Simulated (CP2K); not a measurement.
## Energy of LiPb along an even scaling of the cell

System: LiPb (R-3m, 2 atoms in the cell).
Method: Kohn-Sham DFT of a periodic cell, PBE, GTH-PBE with UZH-TZVP basis, no spin polarisation (CP2K 2026.2).

The 6 runs differ only in the geometry, by an even scaling of the cell at fixed fractional positions. The structure derives from an entry of the Crystallography Open Database.

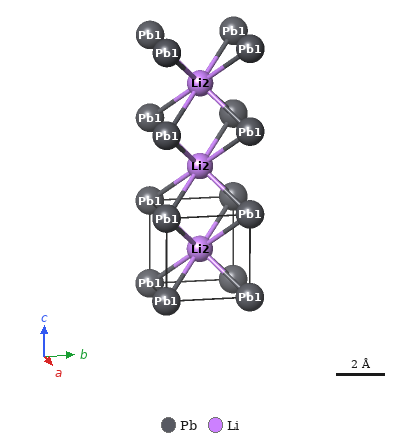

Figure 1. The structure of run 4 (ball-and-stick view of the cell of the calculation, repeated 1 × 1 × 3, seen slightly off an axis; atoms are numbered from 1 in the order of the input). An atom can appear more than once, as a periodic image.

## Input of run 4
```
&GLOBAL
  PROJECT lipb_eos
  RUN_TYPE ENERGY_FORCE
  PRINT_LEVEL LOW
&END GLOBAL
&FORCE_EVAL
  METHOD QS
  STRESS_TENSOR ANALYTICAL
  &DFT
    BASIS_SET_FILE_NAME BASIS_MOLOPT_UZH
    POTENTIAL_FILE_NAME POTENTIAL_UZH
    WFN_RESTART_FILE_NAME previous-RESTART.kp
    &MGRID
      CUTOFF 600
      REL_CUTOFF 60
      NGRIDS 5
    &END MGRID
    &QS
      METHOD GPW
      EPS_DEFAULT 1.0E-10
    &END QS
    &KPOINTS
      SCHEME MONKHORST-PACK 8 8 8
      GAMMA_CENTERED T
      SYMMETRY T
      SYMMETRY_BACKEND SPGLIB
    &END KPOINTS
    &SCF
      SCF_GUESS RESTART
      EPS_SCF 1.0E-6
      MAX_SCF 100
      ADDED_MOS 10
      CHOLESKY OFF
      EPS_EIGVAL 1.0E-7
      &DIAGONALIZATION ON
        ALGORITHM STANDARD
      &END DIAGONALIZATION
      &MIXING ON
        METHOD BROYDEN_MIXING
        ALPHA 0.4
        BETA 1.5
        NBUFFER 8
      &END MIXING
      &SMEAR ON
        METHOD FERMI_DIRAC
        ELECTRONIC_TEMPERATURE 580.23
      &END SMEAR
    &END SCF
    &XC
      &XC_FUNCTIONAL PBE
      &END XC_FUNCTIONAL
    &END XC
    &PRINT
      &KPOINTS ON
      &END KPOINTS
      &MULLIKEN ON
      &END MULLIKEN
      &MO ON
        ENERGIES T
        OCCUPATION_NUMBERS T
        &EACH
          QS_SCF 0
        &END EACH
        ADD_LAST NUMERIC
      &END MO
    &END PRINT
  &END DFT
  &SUBSYS
    &CELL
      A 3.5652993523 0.0000000000 0.0000000000
      B 0.0311395056 3.5651633627 0.0000000000
      C 0.0311395057 0.0308687091 3.5650297230
      PERIODIC XYZ
    &END CELL
    &COORD
      SCALED
      Pb  0.0000000000 0.0000000000 0.0000000000
      Li  0.5000000000 0.5000000000 0.5000000000
    &END COORD
    &KIND Pb
      BASIS_SET TZVP-MOLOPT-PBE-GTH-q4
      POTENTIAL GTH-PBE-q4
    &END KIND
    &KIND Li
      BASIS_SET TZVP-MOLOPT-PBE-GTH-q3
      POTENTIAL GTH-PBE-q3
    &END KIND
    &PRINT
      &ATOMIC_COORDINATES ON
      &END ATOMIC_COORDINATES
      &CELL ON
      &END CELL
    &END PRINT
  &END SUBSYS
  &PRINT
    &FORCES ON
    &END FORCES
    &STRESS_TENSOR ON
    &END STRESS_TENSOR
  &END PRINT
&END FORCE_EVAL
```

Command:
```bash
OMP_NUM_THREADS=1 cp2k.psmp -i lipb_eos.inp -o lipb_eos.out
```

Run 5 differs from it as follows:
```diff
-      A 3.5652993523 0.0000000000 0.0000000000
-      B 0.0311395056 3.5651633627 0.0000000000
-      C 0.0311395057 0.0308687091 3.5650297230
+      A 3.5884512955 0.0000000000 0.0000000000
+      B 0.0313417158 3.5883144228 0.0000000000
+      C 0.0313417159 0.0310691609 3.5881799153
```

## Results, with one run withheld

| run | volume per atom (Å³) | free energy per atom, from the lowest run given (meV) | pressure (GPa) |
| --- | --- | --- | --- |
| 1 | 20.880 | 26.65 | 4.19 |
| 2 | 21.325 | 16.44 | 3.19 |
| 3 | 21.769 | 8.85 | 2.29 |
| 4 | 22.657 | 0.55 | 0.75 |
| 5 | 23.102 | ? | ? |
| 6 | 23.546 | 0.00 | −0.51 |

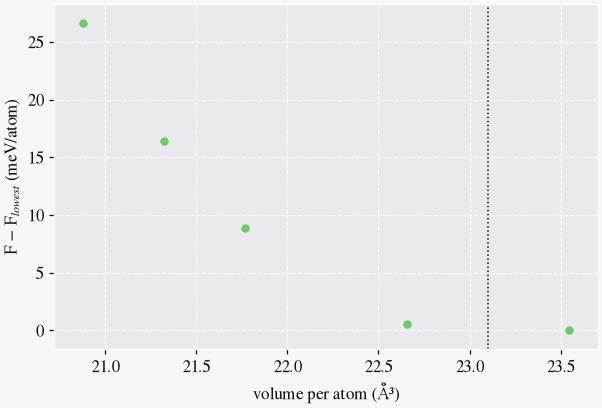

Figure 2. Free energy per atom of the runs given; the dotted line marks run 5.

Estimate the energy of run 5 from the others.

A cubic polynomial in V^(−2/3) (the Birch–Murnaghan form), fitted to the 5 runs given, misses them by under 0.01 meV per atom. With x = V^(−2/3) − 0.12736 Å⁻², it reads F = 5.8423 + 3010.9 x + 3.5148e+05 x² + 1.8851e+05 x³ (meV per atom). At run 5 it gives −0.60 meV per atom, and the run itself gives −0.60. The slope of the fit gives a pressure −dF/dV of 0.09 GPa there, and the run prints 0.09 GPa. The fit has its minimum at 23.164 Å³ per atom, where V d²F/dV² gives 32.5 GPa. Cell shape and fractional positions are held, so this is the stiffness under even scaling; the relaxed bulk modulus wasn't computed.

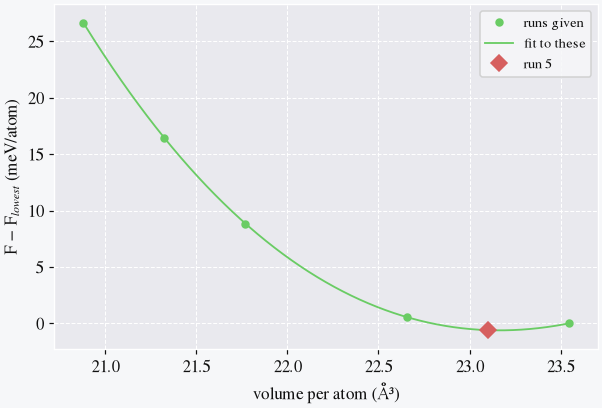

Figure 3. The fit and the withheld run.

## Some lines of the output (run 5)
```
[...]
 CELL| Volume [angstrom^3]:                                            46.203168
 CELL_REF| Volume [angstrom^3]:                                        46.203168
                        Smear method:                                FERMI_DIRAC
  Step     Update method      Time    Convergence         Total energy    Change
  Fermi energy:                                                 0.12061225014438
  Total energy:                                               -11.02914757903756
  Total energy (extrapolated to T->0):                        -11.02897248002428
 MO| E(Fermi):            0.120612 a.u.          3.282026 eV
 MO| Band gap:            0.194497 a.u.          5.292534 eV
 MO| Band gap:            0.185665 a.u.          5.052211 eV
```

Notes: Spin–orbit coupling is left out, which matters for Pb.

Time and hardware: 6 timed runs behind this (PBE single point; inputs of 2 atoms) needed 16 to 24 s of wall time each (median 18 s), on one thread of Intel Xeon Platinum 8488C (Sapphire Rapids). The hosts were shared with other jobs, which can slow a run.
